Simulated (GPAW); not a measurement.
## A GW run on KF (Carobbiite) in GPAW, with inputs changed

A base run on KF (Carobbiite), then changed inputs.

Method: PBE and many-body steps on it, plane waves, in GPAW 26.7.0.

## Step 1: The starting structure

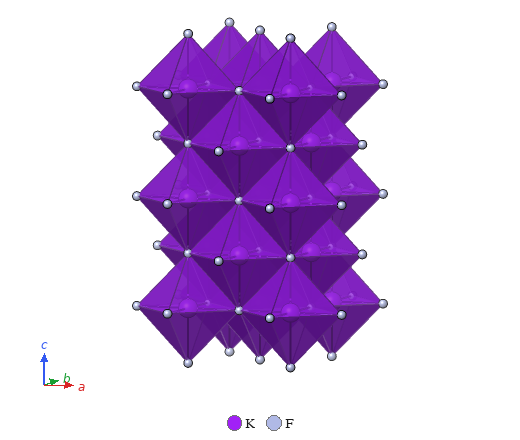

Start, viewed slightly off an axis; potassium purple, fluorine light blue. 1×1×2 cells are drawn. This picture shows the conventional cell, with its axes. Some periodic images of atoms are drawn too.

Structure file:

```
K F
1.0
     0.00000    2.67185    2.67185
     2.67185    0.00000    2.67185
     2.67185    2.67185    0.00000
K F
1 1
Direct
  0.00000 0.00000 0.00000
  0.50000 0.50000 0.50000
```

The cell and positions come from the Crystallography Open Database and are kept as given unless a step says otherwise.

## Step 2: Base

This step: GPAW 26.7.0; G0W0 on PBE, plane waves, PAW.

G0W0 replaces the xc potential by the self-energy, built once from these orbitals. Only a window of levels is corrected, while the sums run over the empty bands that the input names.

File run.py:

```python
import json
import numpy as np
from gpaw.mpi import world
from gpaw.response.g0w0 import G0W0

gw = G0W0('full.gpw',
    filename='gw',
    kpts=[0],
    bands=(6, 10),
    ecut=175,
    nbands=200,
    integrate_gamma='WS',
    ppa=True)
gw.calculate()
res = {mode: {k: v for k, v in r.items() if k != 'sigma_eskwn'}
       for mode, r in gw.all_results.items()}

if world.rank == 0:
    with open('result.json', 'w') as f:
        json.dump(res, f, default=lambda x: x.tolist())
```

Launch:

```
$ mpirun -n 4 gpaw python run.py
```

Numbers of over 12 decimals in the logs are rounded to 6 here.

Output:

```text
Using integrator: PointIntegrator
FrequencyGridDescriptor(from 0.000+0.000j to 0.000+27.211j eV, 2 points)
Nonperiodic BCs:  [False False False]
Using integrator: PointIntegrator
FrequencyGridDescriptor(from 0.000+0.000j to 0.000+27.211j eV, 2 points)
Nonperiodic BCs:  [False False False]
  ___  _ _ _
 |   || | | |
 | | || | | |
 |__ ||_____|
 |___|

BZ k-points: Symmetries present (total): 48

  [... matrices ...]
216 k-points: 6 x 6 x 6 Monkhorst-Pack grid + [1/12,1/12,1/12]
16 k-points in the irreducible part of the Brillouin zone
       k-points in crystal coordinates                weights
   0:     0.00000000    0.00000000    0.00000000          1/216
   1:     0.16666667    0.16666667    0.00000000          6/216
   2:     0.16666667    0.16666667    0.16666667          8/216
   3:     0.33333333    0.16666667    0.16666667         12/216
   4:     0.33333333    0.33333333   -0.33333333         12/216
   5:     0.33333333    0.33333333    0.00000000          6/216
   6:     0.33333333    0.33333333    0.16666667         24/216
   7:     0.33333333    0.33333333    0.33333333          8/216
   8:     0.50000000    0.33333333   -0.33333333         24/216
   9:     0.50000000    0.33333333   -0.16666667         12/216
          ...
  15:     0.50000000    0.50000000    0.50000000          4/216

Distributing spins, k-points and bands (1 x 1 x 4) over 4 processes
Number of blocks: 1

Quasi particle states:
k-points (IBZ indices): [0]
Band range: (6, 10)
  [... matrices ...]
Computational parameters:
Plane wave cut-off: 175 eV
Number of bands: 200
Coulomb cutoff: None
Broadening: 0.1 eV

fxc modes: GW
Kernel: RPA
Using Godby-Needs plasmon-pole approximation:
  Fitting energy: i*E0, E0 = 1.000 Hartree
Summing all q:

Calculating screened Coulomb potential
No Coulomb truncation
FrequencyGridDescriptor(from 0.000+0.000j to 0.000+27.211j eV, 2 points)
Removing empty qpoint cache files...

Calculating chi0 body with:
    Ground state adapter containing:
    Number of spins: 1
    Number of kpoints: 216
    Number of irreducible kpoints: 16
    Number of completely occupied states: 8
    Number of partially occupied states: 8
    Occupied states memory: 1.6875 M / cpu

    Linear response parametrization:
    q_c: [1.3877787807814457e-17, 1.3877787807814457e-17, 1.3877787807814457e-17]
    Number of frequency points: 2
    Planewave cutoff: 175.0
    Number of bands: 200
    Number of planewaves: 181
    Broadening (eta): 1e-06
    comm.size: 4
    kncomm.size: 4
    blockcomm.size: 1

    Memory estimate of potentially large arrays:
        chi0_wGG: 0.999786 M / cpu
Integrating chi0 body.

Symmetries of q_c:
    Direct symmetries (Uq -> q): 48
    Indirect symmetries (TUq -> q): 0
In total 48 allowed symmetries.

  [... matrices ...]
16 groups of equivalent kpoints. 92.592593% reduction.

Integral kind: response function
Integrating chi0 head and wings.

Symmetries of q_c:
    Direct symmetries (Uq -> q): 48
    Indirect symmetries (TUq -> q): 0
In total 48 allowed symmetries.

  [... matrices ...]
16 groups of equivalent kpoints. 92.592593% reduction.

Integral kind: response function wings

Calculating chi0 body with:
    Ground state adapter containing:
    Number of spins: 1
    Number of kpoints: 216
    Number of irreducible kpoints: 16
    Number of completely occupied states: 8
    Number of partially occupied states: 8
[... the further q-points ...]

Results:
f:      Occupation numbers
eps:     KS-eigenvalues [eV]
vxc:     KS vxc [eV]
exx:     Exact exchange [eV]
sigma:   Self-energies [eV]
dsigma:  Self-energy derivatives
Z:       Renormalization factors
qp:      QP-energies [eV]

k-point 0 (0): (0.000, 0.000, 0.000)                GW
band       f     eps     vxc     exx   sigma  dsigma       Z      qp
                                                                   GW
   6   1.000  -0.351 -23.011 -30.632   4.632  -0.243   0.805  -2.757
   7   1.000  -0.351 -23.011 -30.632   4.632  -0.243   0.805  -2.757
   8   0.000   5.830  -8.812  -4.829  -2.842  -0.111   0.900   6.857
   9   0.000  10.304 -11.318  -5.387  -3.138  -0.120   0.893  12.798
```

Wall time 3.9 min (4 MPI ranks of Arm Neoverse V1, shared host); peak memory 1.3 GiB.

Numbers from this step:

- G0W0 gap on the points computed: 9.614 eV
- least direct G0W0 gap on the computed points: 9.614 eV
- Z at the valence top: 0.8048
- Z at the conduction bottom: 0.8997
- starting gap on the mesh: 6.182 eV
- k of the valence top: 0, 0, 0
- k of the conduction bottom: 0, 0, 0

The gap on the mesh goes from 6.18 eV to 9.61 eV, a correction of +3.43 eV.

## Step 3: Wider window of levels

Changes to run.py since step 2:

```diff
@@ -8,3 +8,3 @@
     kpts=[0],
-    bands=(6, 10),
+    bands=(2, 12),
     ecut=175,
```

Launch:

```
$ mpirun -n 4 gpaw python run.py
```

Output:

```text
Using integrator: PointIntegrator
FrequencyGridDescriptor(from 0.000+0.000j to 0.000+27.211j eV, 2 points)
Nonperiodic BCs:  [False False False]
Using integrator: PointIntegrator
FrequencyGridDescriptor(from 0.000+0.000j to 0.000+27.211j eV, 2 points)
Nonperiodic BCs:  [False False False]
  ___  _ _ _
 |   || | | |
 | | || | | |
 |__ ||_____|
 |___|

BZ k-points: Symmetries present (total): 48

  [... matrices ...]
216 k-points: 6 x 6 x 6 Monkhorst-Pack grid + [1/12,1/12,1/12]
16 k-points in the irreducible part of the Brillouin zone
       k-points in crystal coordinates                weights
   0:     0.00000000    0.00000000    0.00000000          1/216
   1:     0.16666667    0.16666667    0.00000000          6/216
   2:     0.16666667    0.16666667    0.16666667          8/216
[...]
9:     0.50000000    0.33333333   -0.16666667         12/216
          ...
  15:     0.50000000    0.50000000    0.50000000          4/216

Distributing spins, k-points and bands (1 x 1 x 10) over 4 processes
Number of blocks: 1

Quasi particle states:
k-points (IBZ indices): [0]
Band range: (2, 12)
  [... matrices ...]
Computational parameters:
Plane wave cut-off: 175 eV
Number of bands: 200
Coulomb cutoff: None
Broadening: 0.1 eV

fxc modes: GW
Kernel: RPA
Using Godby-Needs plasmon-pole approximation:
  Fitting energy: i*E0, E0 = 1.000 Hartree
Summing all q:

Calculating screened Coulomb potential
No Coulomb truncation
FrequencyGridDescriptor(from 0.000+0.000j to 0.000+27.211j eV, 2 points)
Removing empty qpoint cache files...

Calculating chi0 body with:
    Ground state adapter containing:
    Number of spins: 1
    Number of kpoints: 216
    Number of irreducible kpoints: 16
    Number of completely occupied states: 8
    Number of partially occupied states: 8
    Occupied states memory: 1.6875 M / cpu

    Linear response parametrization:
    q_c: [1.3877787807814457e-17, 1.3877787807814457e-17, 1.3877787807814457e-17]
    Number of frequency points: 2
    Planewave cutoff: 175.0
    Number of bands: 200
    Number of planewaves: 181
    Broadening (eta): 1e-06
    comm.size: 4
    kncomm.size: 4
    blockcomm.size: 1

    Memory estimate of potentially large arrays:
        chi0_wGG: 0.999786 M / cpu
Integrating chi0 body.

Symmetries of q_c:
    Direct symmetries (Uq -> q): 48
    Indirect symmetries (TUq -> q): 0
In total 48 allowed symmetries.

  [... matrices ...]
16 groups of equivalent kpoints. 92.592593% reduction.

Integral kind: response function
Integrating chi0 head and wings.

Symmetries of q_c:
    Direct symmetries (Uq -> q): 48
    Indirect symmetries (TUq -> q): 0
In total 48 allowed symmetries.

  [... matrices ...]
16 groups of equivalent kpoints. 92.592593% reduction.

Integral kind: response function wings

Calculating chi0 body with:
    Ground state adapter containing:
    Number of spins: 1
    Number of kpoints: 216
    Number of irreducible kpoints: 16
    Number of completely occupied states: 8
    Number of partially occupied states: 8
[... the further q-points ...]

Results:
f:      Occupation numbers
eps:     KS-eigenvalues [eV]
vxc:     KS vxc [eV]
exx:     Exact exchange [eV]
sigma:   Self-energies [eV]
dsigma:  Self-energy derivatives
Z:       Renormalization factors
qp:      QP-energies [eV]

k-point 0 (0): (0.000, 0.000, 0.000)                GW
band       f     eps     vxc     exx   sigma  dsigma       Z      qp
                                                                   GW
   2   1.000  -9.732 -21.327 -28.201   2.604  -0.167   0.857 -13.391
   3   1.000  -9.732 -21.327 -28.201   2.604  -0.167   0.857 -13.391
   4   1.000  -9.732 -21.327 -28.201   2.604  -0.167   0.857 -13.391
[...]
10   0.000  10.304 -11.318  -5.387  -3.138  -0.120   0.893  12.798
  11   0.000  10.304 -11.318  -5.387  -3.138  -0.120   0.893  12.798
```

It took 5.3 min on 4 MPI ranks; peak memory 1.4 GiB.

This step gave:

| Quantity | Value |
| --- | --- |
| G0W0 gap on the points computed | 9.614 eV |
| least direct G0W0 gap on the computed points | 9.614 eV |
| Z at the valence top | 0.8048 |
| Z at the conduction bottom | 0.8997 |
| starting gap on the mesh | 6.182 eV |
| k of the valence top | 0, 0, 0 |
| k of the conduction bottom | 0, 0, 0 |

Against G0W0 in GPAW (6×6×6 mesh, 200 bands, screening to 175 eV, Godby-Needs plasmon pole), the gap moves by +0.000 eV.

## Step 4: Treatment of q = 0

Changes to run.py since step 3:

```diff
@@ -8,6 +8,6 @@
     kpts=[0],
-    bands=(2, 12),
+    bands=(6, 10),
     ecut=175,
     nbands=200,
-    integrate_gamma='WS',
+    integrate_gamma='reciprocal',
     ppa=True)
```

Launch:

```
$ mpirun -n 4 gpaw python run.py
```

Output:

```text
Using integrator: PointIntegrator
FrequencyGridDescriptor(from 0.000+0.000j to 0.000+27.211j eV, 2 points)
Nonperiodic BCs:  [False False False]
Using integrator: PointIntegrator
FrequencyGridDescriptor(from 0.000+0.000j to 0.000+27.211j eV, 2 points)
Nonperiodic BCs:  [False False False]
  ___  _ _ _
 |   || | | |
 | | || | | |
 |__ ||_____|
 |___|

BZ k-points: Symmetries present (total): 48

  [... matrices ...]
216 k-points: 6 x 6 x 6 Monkhorst-Pack grid + [1/12,1/12,1/12]
16 k-points in the irreducible part of the Brillouin zone
[...]
Results:
f:      Occupation numbers
eps:     KS-eigenvalues [eV]
vxc:     KS vxc [eV]
exx:     Exact exchange [eV]
sigma:   Self-energies [eV]
dsigma:  Self-energy derivatives
Z:       Renormalization factors
qp:      QP-energies [eV]

k-point 0 (0): (0.000, 0.000, 0.000)                GW
band       f     eps     vxc     exx   sigma  dsigma       Z      qp
                                                                   GW
   6   1.000  -0.351 -23.011 -30.632   4.514  -0.238   0.808  -2.861
   7   1.000  -0.351 -23.011 -30.632   4.514  -0.238   0.808  -2.861
   8   0.000   5.830  -8.812  -4.829  -2.730  -0.107   0.903   6.962
   9   0.000  10.304 -11.318  -5.387  -3.021  -0.115   0.897  12.914
```

Elapsed: 3.8 min, on 4 MPI ranks; peak memory 1.4 GiB; 15 min of CPU time.

This step gave:

```
G0W0 gap on the points computed              : 9.824 eV
least direct G0W0 gap on the computed points : 9.824 eV
starting gap on the mesh                     : 6.182 eV
k of the valence top                         : 0, 0, 0
k of the conduction bottom                   : 0, 0, 0
```

Against G0W0 in GPAW (6×6×6 mesh, 200 bands, screening to 175 eV, Godby-Needs plasmon pole), the gap moves by +0.209 eV.

## Step 5: Fewer bands

Changes to run.py since step 4:

```diff
@@ -10,4 +10,4 @@
     ecut=175,
-    nbands=200,
-    integrate_gamma='reciprocal',
+    nbands=12,
+    integrate_gamma='WS',
     ppa=True)
```

Launch:

```
$ mpirun -n 4 gpaw python run.py
```

Output:

```text
Using integrator: PointIntegrator
FrequencyGridDescriptor(from 0.000+0.000j to 0.000+27.211j eV, 2 points)
Nonperiodic BCs:  [False False False]
Using integrator: PointIntegrator
FrequencyGridDescriptor(from 0.000+0.000j to 0.000+27.211j eV, 2 points)
Nonperiodic BCs:  [False False False]
  ___  _ _ _
 |   || | | |
 | | || | | |
 |__ ||_____|
 |___|

BZ k-points: Symmetries present (total): 48

  [... matrices ...]
216 k-points: 6 x 6 x 6 Monkhorst-Pack grid + [1/12,1/12,1/12]
16 k-points in the irreducible part of the Brillouin zone
       k-points in crystal coordinates                weights
   0:     0.00000000    0.00000000    0.00000000          1/216
   1:     0.16666667    0.16666667    0.00000000          6/216
   2:     0.16666667    0.16666667    0.16666667          8/216
[...]
9:     0.50000000    0.33333333   -0.16666667         12/216
          ...
  15:     0.50000000    0.50000000    0.50000000          4/216

Distributing spins, k-points and bands (1 x 1 x 4) over 4 processes
Number of blocks: 1

Quasi particle states:
k-points (IBZ indices): [0]
Band range: (6, 10)
  [... matrices ...]
Computational parameters:
Plane wave cut-off: 175 eV
Number of bands: 12
Coulomb cutoff: None
Broadening: 0.1 eV

fxc modes: GW
Kernel: RPA
Using Godby-Needs plasmon-pole approximation:
  Fitting energy: i*E0, E0 = 1.000 Hartree
Summing all q:

Calculating screened Coulomb potential
No Coulomb truncation
FrequencyGridDescriptor(from 0.000+0.000j to 0.000+27.211j eV, 2 points)
Removing empty qpoint cache files...

Calculating chi0 body with:
    Ground state adapter containing:
    Number of spins: 1
    Number of kpoints: 216
    Number of irreducible kpoints: 16
    Number of completely occupied states: 8
    Number of partially occupied states: 8
    Occupied states memory: 1.6875 M / cpu

    Linear response parametrization:
    q_c: [1.3877787807814457e-17, 1.3877787807814457e-17, 1.3877787807814457e-17]
    Number of frequency points: 2
    Planewave cutoff: 175.0
    Number of bands: 12
    Number of planewaves: 181
    Broadening (eta): 1e-06
    comm.size: 4
    kncomm.size: 4
    blockcomm.size: 1

    Memory estimate of potentially large arrays:
        chi0_wGG: 0.999786 M / cpu
Integrating chi0 body.

Symmetries of q_c:
    Direct symmetries (Uq -> q): 48
    Indirect symmetries (TUq -> q): 0
In total 48 allowed symmetries.

  [... matrices ...]
16 groups of equivalent kpoints. 92.592593% reduction.

Integral kind: response function
Integrating chi0 head and wings.

Symmetries of q_c:
    Direct symmetries (Uq -> q): 48
    Indirect symmetries (TUq -> q): 0
In total 48 allowed symmetries.

  [... matrices ...]
16 groups of equivalent kpoints. 92.592593% reduction.

Integral kind: response function wings

Calculating chi0 body with:
    Ground state adapter containing:
    Number of spins: 1
    Number of kpoints: 216
    Number of irreducible kpoints: 16
    Number of completely occupied states: 8
    Number of partially occupied states: 8
[... the further q-points ...]

Results:
f:      Occupation numbers
eps:     KS-eigenvalues [eV]
vxc:     KS vxc [eV]
exx:     Exact exchange [eV]
sigma:   Self-energies [eV]
dsigma:  Self-energy derivatives
Z:       Renormalization factors
qp:      QP-energies [eV]

k-point 0 (0): (0.000, 0.000, 0.000)                GW
band       f     eps     vxc     exx   sigma  dsigma       Z      qp
                                                                   GW
   6   1.000  -0.351 -23.011 -30.632   4.606  -0.274   0.785  -2.718
   7   1.000  -0.351 -23.011 -30.632   4.607  -0.274   0.785  -2.717
   8   0.000   5.830  -8.812  -4.829  -1.313  -0.084   0.923   8.294
   9   0.000  10.304 -11.318  -5.387  -1.058  -0.081   0.925  14.814
```

It took 19 s on 4 MPI ranks; peak memory 1.4 GiB; 74 s of CPU time.

This step gave:

```
G0W0 gap on the points computed              : 11.01 eV
least direct G0W0 gap on the computed points : 11.01 eV
Z at the valence top                         : 0.7849
Z at the conduction bottom                   : 0.9228
starting gap on the mesh                     : 6.182 eV
k of the valence top                         : 0, 0, 0
k of the conduction bottom                   : 0, 0, 0
```

## Step 6: Fit frequency of the plasmon pole

Changes to run.py since step 5:

```diff
@@ -10,5 +10,6 @@
     ecut=175,
-    nbands=12,
+    nbands=200,
     integrate_gamma='WS',
-    ppa=True)
+    ppa=True,
+    E0=5.0)
 gw.calculate()
```

Launch:

```
$ mpirun -n 4 gpaw python run.py
```

Output:

```text
Using integrator: PointIntegrator
FrequencyGridDescriptor(from 0.000+0.000j to 0.000+5.000j eV, 2 points)
Nonperiodic BCs:  [False False False]
Using integrator: PointIntegrator
FrequencyGridDescriptor(from 0.000+0.000j to 0.000+5.000j eV, 2 points)
Nonperiodic BCs:  [False False False]
  ___  _ _ _
 |   || | | |
 | | || | | |
 |__ ||_____|
 |___|

BZ k-points: Symmetries present (total): 48

  [... matrices ...]
216 k-points: 6 x 6 x 6 Monkhorst-Pack grid + [1/12,1/12,1/12]
16 k-points in the irreducible part of the Brillouin zone
[...]
Results:
f:      Occupation numbers
eps:     KS-eigenvalues [eV]
vxc:     KS vxc [eV]
exx:     Exact exchange [eV]
sigma:   Self-energies [eV]
dsigma:  Self-energy derivatives
Z:       Renormalization factors
qp:      QP-energies [eV]

k-point 0 (0): (0.000, 0.000, 0.000)                GW
band       f     eps     vxc     exx   sigma  dsigma       Z      qp
                                                                   GW
   6   1.000  -0.351 -23.011 -30.632   4.804  -0.291   0.775  -2.533
   7   1.000  -0.351 -23.011 -30.632   4.804  -0.291   0.775  -2.533
   8   0.000   5.830  -8.812  -4.829  -2.717  -0.136   0.880   6.944
   9   0.000  10.304 -11.318  -5.387  -3.033  -0.148   0.871  12.829
```

The job ended after 3.7 min (4 MPI ranks; peak memory 1.4 GiB).

Numbers from this step:

| Item | Value |
| --- | --- |
| G0W0 gap on the points computed | 9.477 eV |
| least direct G0W0 gap on the computed points | 9.477 eV |
| starting gap on the mesh | 6.182 eV |
| k of the valence top | 0, 0, 0 |
| k of the conduction bottom | 0, 0, 0 |

Against G0W0 in GPAW (6×6×6 mesh, 200 bands, screening to 175 eV, Godby-Needs plasmon pole), the gap moves by −0.137 eV.

(Continued in part 2 of 2.)

[Paths, hosts, dates, memory and timing lines, banners, echoed tables and standing remarks are left out of the program output.]

[Logs are printed without paths, hosts, clocks, repeated set-up lines and the standing remarks that a program may print on its own settings, such as how far it seeks lower states.]

[Runs of the session that timed out or met a known fault of the program may be left out.]

[Hosts, paths, dates, database ids (printed as entryN), source tags and the programs' standing remarks are cut or masked in the printed files.]
